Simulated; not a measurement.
# Preparing AlN (P6_3mc) as a host crystal, part 2 of 3

Aim: the runs on the perfect crystal AlN (P6_3mc) that a defect calculation needs first.

Plane-wave PAW DFT, LDA; relaxation of the host's cell and atoms (the session's first sound run).

So far. Step 3 (Dielectric tensors of the host): The principal values of the electronic dielectric tensor are 4.45, 4.45 and 4.68. The principal values of the static dielectric tensor are 7.99, 7.99 and 9.48.

### Step 5. Self-consistent run

This step: plane-wave PAW DFT, LDA; single point of the defect-free supercell, a test of its k-points.

System of this step: AlN (P6_3mc). The cell holds 96 atoms: 48 Al and 48 N. Cell: a = 10.700 Å, b = 10.700 Å, c = 9.887 Å, α = 90.0°, β = 90.0°, γ = 120.0°.

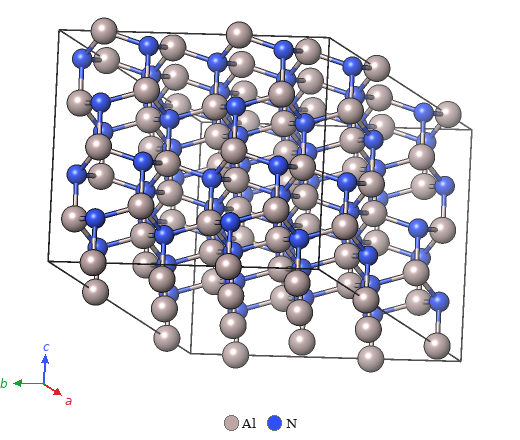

The cell of this step (aluminium light grey, nitrogen blue). Some periodic images of atoms are drawn too.

pristine.sampling/input.yaml reads:

```yaml
crystal:
  lattice:
    - [9.2662259246, 5.3498580319, 0.0]
    - [-9.2662259246, 5.3498580319, 0.0]
    - [0.0, 0.0, 9.8868787639]
  atoms:
    - { symbol: Al, position: [0.0, 0.1666666666, 0.2500100846] }
    - { symbol: Al, position: [0.1666666666, 0.0, 0.2500100846] }
    - { symbol: Al, position: [0.3333333334, 0.3333333333, 0.2500100846] }
    - { symbol: Al, position: [0.0, 0.3333333334, 0.5000080336] }
    - { symbol: Al, position: [0.1666666666, 0.1666666667, 0.5000080336] }
    - { symbol: Al, position: [0.3333333334, 0.0, 0.5000080336] }
    - { symbol: "N", position: [0.0, 0.3333333334, 0.1909861174] }
    - { symbol: "N", position: [0.1666666666, 0.1666666667, 0.1909861174] }
    - { symbol: "N", position: [0.3333333334, 0.0, 0.1909861174] }
    - { symbol: "N", position: [0.0, 0.1666666666, 0.4409857644] }
    - { symbol: "N", position: [0.1666666666, 0.0, 0.4409857644] }
    - { symbol: "N", position: [0.3333333334, 0.3333333333, 0.4409857644] }
    - { symbol: Al, position: [0.0, 0.1666666666, 0.7500100846] }
    - { symbol: Al, position: [0.1666666666, 0.0, 0.7500100846] }
    - { symbol: Al, position: [0.3333333334, 0.3333333333, 0.7500100846] }
    - { symbol: Al, position: [0.0, 0.3333333334, 1.0000080335] }
    - { symbol: Al, position: [0.1666666666, 0.1666666667, 1.0000080335] }
    - { symbol: Al, position: [0.3333333334, 0.0, 1.0000080335] }
    - { symbol: "N", position: [0.0, 0.3333333334, 0.6909861175] }
    - { symbol: "N", position: [0.1666666666, 0.1666666667, 0.6909861175] }
    - { symbol: "N", position: [0.3333333334, 0.0, 0.6909861175] }
    - { symbol: "N", position: [0.0, 0.1666666666, 0.9409857644] }
    - { symbol: "N", position: [0.1666666666, 0.0, 0.9409857644] }
    - { symbol: "N", position: [0.3333333334, 0.3333333333, 0.9409857644] }
    - { symbol: Al, position: [0.0, 0.6666666666, 0.2500100846] }
    - { symbol: Al, position: [0.1666666666, 0.5, 0.2500100846] }
    - { symbol: Al, position: [0.3333333334, 0.8333333333, 0.2500100846] }
    - { symbol: Al, position: [0.0, 0.8333333333, 0.5000080336] }
    - { symbol: Al, position: [0.1666666666, 0.6666666667, 0.5000080336] }
    - { symbol: Al, position: [0.3333333334, 0.5, 0.5000080336] }
    - { symbol: "N", position: [0.0, 0.8333333333, 0.1909861174] }
    - { symbol: "N", position: [0.1666666666, 0.6666666667, 0.1909861174] }
    - { symbol: "N", position: [0.3333333334, 0.5, 0.1909861174] }
    - { symbol: "N", position: [0.0, 0.6666666666, 0.4409857644] }
    - { symbol: "N", position: [0.1666666666, 0.5, 0.4409857644] }
    - { symbol: "N", position: [0.3333333334, 0.8333333333, 0.4409857644] }
    - { symbol: Al, position: [0.0, 0.6666666666, 0.7500100846] }
    - { symbol: Al, position: [0.1666666666, 0.5, 0.7500100846] }
    - { symbol: Al, position: [0.3333333334, 0.8333333333, 0.7500100846] }
    - { symbol: Al, position: [0.0, 0.8333333333, 1.0000080335] }
    - { symbol: Al, position: [0.1666666666, 0.6666666667, 1.0000080335] }
    - { symbol: Al, position: [0.3333333334, 0.5, 1.0000080335] }
    - { symbol: "N", position: [0.0, 0.8333333333, 0.6909861175] }
    - { symbol: "N", position: [0.1666666666, 0.6666666667, 0.6909861175] }
    - { symbol: "N", position: [0.3333333334, 0.5, 0.6909861175] }
    - { symbol: "N", position: [0.0, 0.6666666666, 0.9409857644] }
    - { symbol: "N", position: [0.1666666666, 0.5, 0.9409857644] }
    - { symbol: "N", position: [0.3333333334, 0.8333333333, 0.9409857644] }
    - { symbol: Al, position: [0.5, 0.1666666666, 0.2500100846] }
    - { symbol: Al, position: [0.6666666666, 0.0, 0.2500100846] }
    - { symbol: Al, position: [0.8333333333, 0.3333333333, 0.2500100846] }
    - { symbol: Al, position: [0.5, 0.3333333334, 0.5000080336] }
    - { symbol: Al, position: [0.6666666666, 0.1666666667, 0.5000080336] }
    - { symbol: Al, position: [0.8333333333, 0.0, 0.5000080336] }
    - { symbol: "N", position: [0.5, 0.3333333334, 0.1909861174] }
    - { symbol: "N", position: [0.6666666666, 0.1666666667, 0.1909861174] }
    - { symbol: "N", position: [0.8333333333, 0.0, 0.1909861174] }
    - { symbol: "N", position: [0.5, 0.1666666666, 0.4409857644] }
    - { symbol: "N", position: [0.6666666666, 0.0, 0.4409857644] }
    - { symbol: "N", position: [0.8333333333, 0.3333333333, 0.4409857644] }
    - { symbol: Al, position: [0.5, 0.1666666666, 0.7500100846] }
    - { symbol: Al, position: [0.6666666666, 0.0, 0.7500100846] }
    - { symbol: Al, position: [0.8333333333, 0.3333333333, 0.7500100846] }
    - { symbol: Al, position: [0.5, 0.3333333334, 1.0000080335] }
    - { symbol: Al, position: [0.6666666666, 0.1666666667, 1.0000080335] }
    - { symbol: Al, position: [0.8333333333, 0.0, 1.0000080335] }
    - { symbol: "N", position: [0.5, 0.3333333334, 0.6909861175] }
    - { symbol: "N", position: [0.6666666666, 0.1666666667, 0.6909861175] }
    - { symbol: "N", position: [0.8333333333, 0.0, 0.6909861175] }
    - { symbol: "N", position: [0.5, 0.1666666666, 0.9409857644] }
    - { symbol: "N", position: [0.6666666666, 0.0, 0.9409857644] }
    - { symbol: "N", position: [0.8333333333, 0.3333333333, 0.9409857644] }
    - { symbol: Al, position: [0.5, 0.6666666666, 0.2500100846] }
    - { symbol: Al, position: [0.6666666666, 0.5, 0.2500100846] }
    - { symbol: Al, position: [0.8333333333, 0.8333333333, 0.2500100846] }
    - { symbol: Al, position: [0.5, 0.8333333333, 0.5000080336] }
    - { symbol: Al, position: [0.6666666666, 0.6666666667, 0.5000080336] }
    - { symbol: Al, position: [0.8333333333, 0.5, 0.5000080336] }
    - { symbol: "N", position: [0.5, 0.8333333333, 0.1909861174] }
    - { symbol: "N", position: [0.6666666666, 0.6666666667, 0.1909861174] }
    - { symbol: "N", position: [0.8333333333, 0.5, 0.1909861174] }
    - { symbol: "N", position: [0.5, 0.6666666666, 0.4409857644] }
    - { symbol: "N", position: [0.6666666666, 0.5, 0.4409857644] }
    - { symbol: "N", position: [0.8333333333, 0.8333333333, 0.4409857644] }
    - { symbol: Al, position: [0.5, 0.6666666666, 0.7500100846] }
    - { symbol: Al, position: [0.6666666666, 0.5, 0.7500100846] }
    - { symbol: Al, position: [0.8333333333, 0.8333333333, 0.7500100846] }
    - { symbol: Al, position: [0.5, 0.8333333333, 1.0000080335] }
    - { symbol: Al, position: [0.6666666666, 0.6666666667, 1.0000080335] }
    - { symbol: Al, position: [0.8333333333, 0.5, 1.0000080335] }
    - { symbol: "N", position: [0.5, 0.8333333333, 0.6909861175] }
    - { symbol: "N", position: [0.6666666666, 0.6666666667, 0.6909861175] }
    - { symbol: "N", position: [0.8333333333, 0.5, 0.6909861175] }
    - { symbol: "N", position: [0.5, 0.6666666666, 0.9409857644] }
    - { symbol: "N", position: [0.6666666666, 0.5, 0.9409857644] }
    - { symbol: "N", position: [0.8333333333, 0.8333333333, 0.9409857644] }
basis:
  ecutwfc: 420
  xc_grid: 2
hamiltonian:
  xc: lda
kpoints:
  mp_grid: { grid: [1, 1, 1] }
scf:
  occupations: { method: fermi_dirac, width: 0.01 }
  max_iter: 80
```

On the command line:

```sh
$ dft run input.yaml --threads 4 --pin off --max-ram 9420MiB --backend cpu --events-out ev --progress --plain --runs-dir out
```

Numbers of over 12 decimals in the logs are rounded to 6 here.

The log of the run:

```text
[...]
Crystal: 96 atoms, lattice volume = 980.244 Å³
Basis set: ecut = 420 eV, 19239 PW (Γ), exchange–correlation on 144×144×144 points (8 copies of the dense FFT grid, shifted against one another)
Bands: 288, of which v1, the nominal top of the filled ones, is band 192 counted from 1 (191 counted from 0)
Symmetry: 288 space group operations
[...]
k-points: 1
[...]
SCF iter   1: F=—  HF=-42713.010305 eV  |F-HF|=—  |Δ(HF+E_count)|=         —  Δρ=9.04e-3  dr2=9.03e-1  ethr=1.77e-3  ⟨swp⟩=6.0  Hψ=1317  notcnv=0  defer=23
[...]
SCF iter   3: F=—  HF=-42712.719062 eV  |F-HF|=—  |Δ(HF+E_count)|=   1.61e-2  Δρ=1.35e-3  dr2=1.03e-2  ethr=1.23e-5  ⟨swp⟩=2.0  Hψ=202  notcnv=0  defer=21
automatic band count: iteration 3 solves 222 bands in place of 288: the levels show a gap, and the empty bands left out lie too high to hold charge; the band table lists the bands solved (type scf.n_extra_bands for more)
SCF iter   4: F=—  HF=-42712.714704 eV  |F-HF|=—  |Δ(HF+E_count)|=   4.36e-3  Δρ=1.13e-4  dr2=6.75e-5  ethr=2.69e-6  ⟨swp⟩=2.0  Hψ=392  notcnv=0  defer=21
[...]
SCF iter   6: F=-42712.715727 eV  HF=-42712.715727 eV  |F-HF|=2.22e-9  |Δ(HF+E_count)|=   7.04e-7  Δρ=1.47e-6  dr2=1.28e-8  ethr=2.55e-10  ⟨swp⟩=2.0  Hψ=418  notcnv=0
SCF 1 converged in 6 iterations: F = -42712.715727 eV  dr2 = 1.28e-8
[...]
SCF converged after 6 iterations
Free energy (F): -42712.715727 eV
[...]
Internal energy: -42712.715727 eV  (E = F + TS)
E sigma→0 (E₀):  -42712.715727 eV
Fermi energy:    9.313400 eV
[...]
```

It took 4.3 s on 4 threads of Arm Neoverse V1, shared host; peak memory 0.99 GiB.

Numbers from this step:

```
energy over dense mesh : 0.004446 eV/atom
```

### Step 6. Defect free supercell relaxed from its symmetric sites

This cell, the one that will hold the defects, is built from the relaxed host. Its coarser k-points can move the atoms a little, so it is relaxed from the symmetric sites, as the reference for the test of stability.

This step: plane-wave PAW DFT, LDA; relaxation of the defect-free supercell from its symmetric sites.

pristine.symmetric/input.yaml, as its differences from pristine.sampling/input.yaml of step 5:

```diff
@@ -112 +112,12 @@
   max_iter: 80
+output:
+  forces: true
+relax:
+  f_tol: 0.01
+  max_steps: 60
+  escape_saddle: false
+checkpoint:
+  write: "../pristine.symmetric.run"
+  compress: false
+  write_wavefunctions: false
+  write_every: 100000
```

The log of the run:

```text
[...]
Crystal: 96 atoms, lattice volume = 980.244 Å³
Basis set: ecut = 420 eV, 19239 PW (Γ), exchange–correlation on 144×144×144 points (8 copies of the dense FFT grid, shifted against one another)
Bands: 288, of which v1, the nominal top of the filled ones, is band 192 counted from 1 (191 counted from 0)
Symmetry: 288 space group operations
[...]
k-points: 1
[...]
SCF iter   1: F=—  HF=-42713.010305 eV  |F-HF|=—  |Δ(HF+E_count)|=         —  Δρ=9.04e-3  dr2=9.03e-1  ethr=1.77e-3  ⟨swp⟩=6.0  Hψ=1317  notcnv=0  defer=23
[...]
SCF iter   6: F=-42712.715727 eV  HF=-42712.715727 eV  |F-HF|=3.27e-10  |Δ(HF+E_count)|=   4.76e-7  Δρ=1.35e-6  dr2=9.53e-9  ethr=4.34e-10  ⟨swp⟩=2.0  Hψ=685  notcnv=0
SCF 1 converged in 6 iterations: F = -42712.715727 eV  dr2 = 9.53e-9
[...]
relax step   1: F+E_penalty+E_count = -42712.71572726 eV  Δ(F+E_penalty+E_count) = +0.000e0 eV  max|allowed force component| = 1.182e-2 eV/Å  Δτ_max = 0.0000 Å  (6 SCF iters, dr2 threshold 2.50e-6 eV, accepted)
[...]
SCF iter   3: F=-42712.715842 eV  HF=-42712.715842 eV  |F-HF|=2.83e-9  |Δ(HF+E_count)|=   6.20e-7  Δρ=1.54e-6  dr2=1.31e-8  ethr=2.60e-11  ⟨swp⟩=2.0  Hψ=876  notcnv=0
SCF 2 converged in 3 iterations: F = -42712.715842 eV  dr2 = 1.31e-8
relax step   2: F+E_penalty+E_count = -42712.71584210 eV  Δ(F+E_penalty+E_count) = -1.148e-4 eV  max|allowed force component| = 8.790e-3 eV/Å  Δτ_max = 0.0001 Å  (3 SCF iters, accepted)
SCF converged after 3 iterations
Free energy (F): -42712.715842 eV
[...]
Internal energy: -42712.715842 eV  (E = F + TS)
E sigma→0 (E₀):  -42712.715842 eV
Fermi energy:    9.313805 eV
[...]
--- Forces (eV/Å), atoms counted from 1 ---
  atom   1  Al    -0.00000000     0.00000000    -0.00878307
  atom   2  Al    -0.00000000    -0.00000000    -0.00878307
  atom   3  Al    -0.00000000    -0.00000000    -0.00878307
  atom   4  Al     0.00000000    -0.00000000    -0.00878307
  atom   5  Al     0.00000000    -0.00000000    -0.00878307
  atom   6  Al     0.00000000    -0.00000000    -0.00878307
  atom   7  N     -0.00000000    -0.00000000     0.00879673
  atom   8  N     -0.00000000    -0.00000000     0.00879673
  atom   9  N     -0.00000000    -0.00000000     0.00879673
  atom  10  N      0.00000000     0.00000000     0.00879673
  atom  11  N      0.00000000     0.00000000     0.00879673
  atom  12  N     -0.00000000     0.00000000     0.00879673
  atom  13  Al    -0.00000000     0.00000000    -0.00878307
  atom  14  Al    -0.00000000     0.00000000    -0.00878307
  atom  15  Al    -0.00000000    -0.00000000    -0.00878307
  atom  16  Al     0.00000000     0.00000000    -0.00878307
  atom  17  Al     0.00000000    -0.00000000    -0.00878307
  atom  18  Al     0.00000000     0.00000000    -0.00878307
  atom  19  N     -0.00000000    -0.00000000     0.00879673
  atom  20  N     -0.00000000    -0.00000000     0.00879673
  atom  21  N     -0.00000000    -0.00000000     0.00879673
  atom  22  N      0.00000000     0.00000000     0.00879673
  atom  23  N      0.00000000     0.00000000     0.00879673
  atom  24  N     -0.00000000     0.00000000     0.00879673
  atom  25  Al    -0.00000000     0.00000000    -0.00878307
  atom  26  Al    -0.00000000    -0.00000000    -0.00878307
  atom  27  Al    -0.00000000    -0.00000000    -0.00878307
  atom  28  Al     0.00000000     0.00000000    -0.00878307
  atom  29  Al     0.00000000    -0.00000000    -0.00878307
  atom  30  Al     0.00000000     0.00000000    -0.00878307
  atom  31  N      0.00000000    -0.00000000     0.00879673
  atom  32  N     -0.00000000    -0.00000000     0.00879673
  atom  33  N     -0.00000000    -0.00000000     0.00879673
  atom  34  N      0.00000000     0.00000000     0.00879673
  atom  35  N      0.00000000     0.00000000     0.00879673
  atom  36  N      0.00000000     0.00000000     0.00879673
  atom  37  Al    -0.00000000     0.00000000    -0.00878307
  atom  38  Al    -0.00000000    -0.00000000    -0.00878307
  atom  39  Al    -0.00000000    -0.00000000    -0.00878307
  atom  40  Al     0.00000000     0.00000000    -0.00878307
[...]
atom  85  Al    -0.00000000    -0.00000000    -0.00878307
  atom  86  Al    -0.00000000     0.00000000    -0.00878307
  atom  87  Al    -0.00000000    -0.00000000    -0.00878307
  atom  88  Al     0.00000000     0.00000000    -0.00878307
  atom  89  Al     0.00000000     0.00000000    -0.00878307
  atom  90  Al     0.00000000     0.00000000    -0.00878307
  atom  91  N     -0.00000000    -0.00000000     0.00879673
  atom  92  N      0.00000000    -0.00000000     0.00879673
  atom  93  N     -0.00000000    -0.00000000     0.00879673
  atom  94  N      0.00000000     0.00000000     0.00879673
  atom  95  N     -0.00000000     0.00000000     0.00879673
  atom  96  N      0.00000000     0.00000000     0.00879673
  max |Σ_I F_I| component: 6.56e-4 eV/Å
--- Relaxed structure (2 steps of the walk, 2 accepted, 0 SCFs on fresh bases) ---
  F+E_penalty+E_count = -42712.71584210 eV   max|allowed force component| = 8.790e-3 eV/Å
  atoms:
    - { symbol: Al, position: [-2.7755575615628914e-17, 0.166667, 0.249997] }
    - { symbol: Al, position: [0.166667, 0.0, 0.249997] }
    - { symbol: Al, position: [0.333333, 0.333333, 0.249997] }
    - { symbol: Al, position: [-5.551115123125783e-17, 0.333333, 0.499997] }
    - { symbol: Al, position: [0.166667, 0.166667, 0.499997] }
    - { symbol: Al, position: [0.333333, 0.0, 0.499997] }
    - { symbol: N, position: [-5.551115123125783e-17, 0.333333, 0.190998] }
    - { symbol: N, position: [0.166667, 0.166667, 0.190998] }
    - { symbol: N, position: [0.333333, 0.0, 0.190998] }
    - { symbol: N, position: [-2.7755575615628914e-17, 0.166667, 0.440998] }
    - { symbol: N, position: [0.166667, 0.0, 0.440998] }
    - { symbol: N, position: [0.333333, 0.333333, 0.440998] }
    - { symbol: Al, position: [-2.7755575615628914e-17, 0.166667, 0.749997] }
    - { symbol: Al, position: [0.166667, 0.0, 0.749997] }
    - { symbol: Al, position: [0.333333, 0.333333, 0.749997] }
    - { symbol: Al, position: [-5.551115123125783e-17, 0.333333, 0.999997] }
    - { symbol: Al, position: [0.166667, 0.166667, 0.999997] }
    - { symbol: Al, position: [0.333333, 0.0, 0.999997] }
    - { symbol: N, position: [-5.551115123125783e-17, 0.333333, 0.690998] }
    - { symbol: N, position: [0.166667, 0.166667, 0.690998] }
    - { symbol: N, position: [0.333333, 0.0, 0.690998] }
    - { symbol: N, position: [-2.7755575615628914e-17, 0.166667, 0.940998] }
    - { symbol: N, position: [0.166667, 0.0, 0.940998] }
    - { symbol: N, position: [0.333333, 0.333333, 0.940998] }
    - { symbol: Al, position: [-5.551115123125783e-17, 0.666667, 0.249997] }
    - { symbol: Al, position: [0.166667, 0.5, 0.249997] }
    - { symbol: Al, position: [0.333333, 0.833333, 0.249997] }
    - { symbol: Al, position: [-5.551115123125783e-17, 0.833333, 0.499997] }
    - { symbol: Al, position: [0.166667, 0.666667, 0.499997] }
    - { symbol: Al, position: [0.333333, 0.5, 0.499997] }
    - { symbol: N, position: [-5.551115123125783e-17, 0.833333, 0.190998] }
    - { symbol: N, position: [0.166667, 0.666667, 0.190998] }
    - { symbol: N, position: [0.333333, 0.5, 0.190998] }
    - { symbol: N, position: [-5.551115123125783e-17, 0.666667, 0.440998] }
    - { symbol: N, position: [0.166667, 0.5, 0.440998] }
    - { symbol: N, position: [0.333333, 0.833333, 0.440998] }
    - { symbol: Al, position: [-5.551115123125783e-17, 0.666667, 0.749997] }
    - { symbol: Al, position: [0.166667, 0.5, 0.749997] }
    - { symbol: Al, position: [0.333333, 0.833333, 0.749997] }
    - { symbol: Al, position: [-5.551115123125783e-17, 0.833333, 0.999997] }
    - { symbol: Al, position: [0.166667, 0.666667, 0.999997] }
    - { symbol: Al, position: [0.333333, 0.5, 0.999997] }
    - { symbol: N, position: [-5.551115123125783e-17, 0.833333, 0.690998] }
    - { symbol: N, position: [0.166667, 0.666667, 0.690998] }
    - { symbol: N, position: [0.333333, 0.5, 0.690998] }
    - { symbol: N, position: [-5.551115123125783e-17, 0.666667, 0.940998] }
    - { symbol: N, position: [0.166667, 0.5, 0.940998] }
    - { symbol: N, position: [0.333333, 0.833333, 0.940998] }
    - { symbol: Al, position: [0.5, 0.166667, 0.249997] }
    - { symbol: Al, position: [0.666667, -5.551115123125783e-17, 0.249997] }
    - { symbol: Al, position: [0.833333, 0.333333, 0.249997] }
    - { symbol: Al, position: [0.5, 0.333333, 0.499997] }
    - { symbol: Al, position: [0.666667, 0.166667, 0.499997] }
    - { symbol: Al, position: [0.833333, 0.0, 0.499997] }
    - { symbol: N, position: [0.5, 0.333333, 0.190998] }
    - { symbol: N, position: [0.666667, 0.166667, 0.190998] }
    - { symbol: N, position: [0.833333, 0.0, 0.190998] }
    - { symbol: N, position: [0.5, 0.166667, 0.440998] }
    - { symbol: N, position: [0.666667, -5.551115123125783e-17, 0.440998] }
    - { symbol: N, position: [0.833333, 0.333333, 0.440998] }
    - { symbol: Al, position: [0.5, 0.166667, 0.749997] }
    - { symbol: Al, position: [0.666667, -5.551115123125783e-17, 0.749997] }
    - { symbol: Al, position: [0.833333, 0.333333, 0.749997] }
    - { symbol: Al, position: [0.5, 0.333333, 0.999997] }
    - { symbol: Al, position: [0.666667, 0.166667, 0.999997] }
    - { symbol: Al, position: [0.833333, 0.0, 0.999997] }
    - { symbol: N, position: [0.5, 0.333333, 0.690998] }
    - { symbol: N, position: [0.666667, 0.166667, 0.690998] }
    - { symbol: N, position: [0.833333, 0.0, 0.690998] }
    - { symbol: N, position: [0.5, 0.166667, 0.940998] }
    - { symbol: N, position: [0.666667, -5.551115123125783e-17, 0.940998] }
    - { symbol: N, position: [0.833333, 0.333333, 0.940998] }
    - { symbol: Al, position: [0.500000, 0.666667, 0.249997] }
    - { symbol: Al, position: [0.666667, 0.500000, 0.249997] }
    - { symbol: Al, position: [0.833333, 0.833333, 0.249997] }
    - { symbol: Al, position: [0.500000, 0.833333, 0.499997] }
    - { symbol: Al, position: [0.666667, 0.666667, 0.499997] }
    - { symbol: Al, position: [0.833333, 0.5, 0.499997] }
    - { symbol: N, position: [0.500000, 0.833333, 0.190998] }
    - { symbol: N, position: [0.666667, 0.666667, 0.190998] }
    - { symbol: N, position: [0.833333, 0.5, 0.190998] }
    - { symbol: N, position: [0.500000, 0.666667, 0.440998] }
    - { symbol: N, position: [0.666667, 0.500000, 0.440998] }
    - { symbol: N, position: [0.833333, 0.833333, 0.440998] }
    - { symbol: Al, position: [0.500000, 0.666667, 0.749997] }
    - { symbol: Al, position: [0.666667, 0.500000, 0.749997] }
    - { symbol: Al, position: [0.833333, 0.833333, 0.749997] }
    - { symbol: Al, position: [0.500000, 0.833333, 0.999997] }
    - { symbol: Al, position: [0.666667, 0.666667, 0.999997] }
    - { symbol: Al, position: [0.833333, 0.5, 0.999997] }
    - { symbol: N, position: [0.500000, 0.833333, 0.690998] }
    - { symbol: N, position: [0.666667, 0.666667, 0.690998] }
    - { symbol: N, position: [0.833333, 0.5, 0.690998] }
    - { symbol: N, position: [0.500000, 0.666667, 0.940998] }
    - { symbol: N, position: [0.666667, 0.500000, 0.940998] }
    - { symbol: N, position: [0.833333, 0.833333, 0.940998] }
```

Wall time 9.4 s (4 threads); peak memory 1 GiB; 33 s of CPU time.

No atom moved by 0.005 Å in the relaxation.

(Part 2 of 3 ends here.)

[Logs are printed without paths, hosts, clocks, repeated set-up lines and the standing remarks that a program may print on its own settings, such as how far it seeks lower states.]

[Hosts, paths, dates, database ids (printed as entryN), source tags and the programs' standing remarks are cut or masked in the printed files.]

[Runs of the host that timed out are not shown.]

[For some hosts the program warned that the k-mesh of the response run may be too coarse for force constants and the static dielectric constant; such warnings are not always shown.]
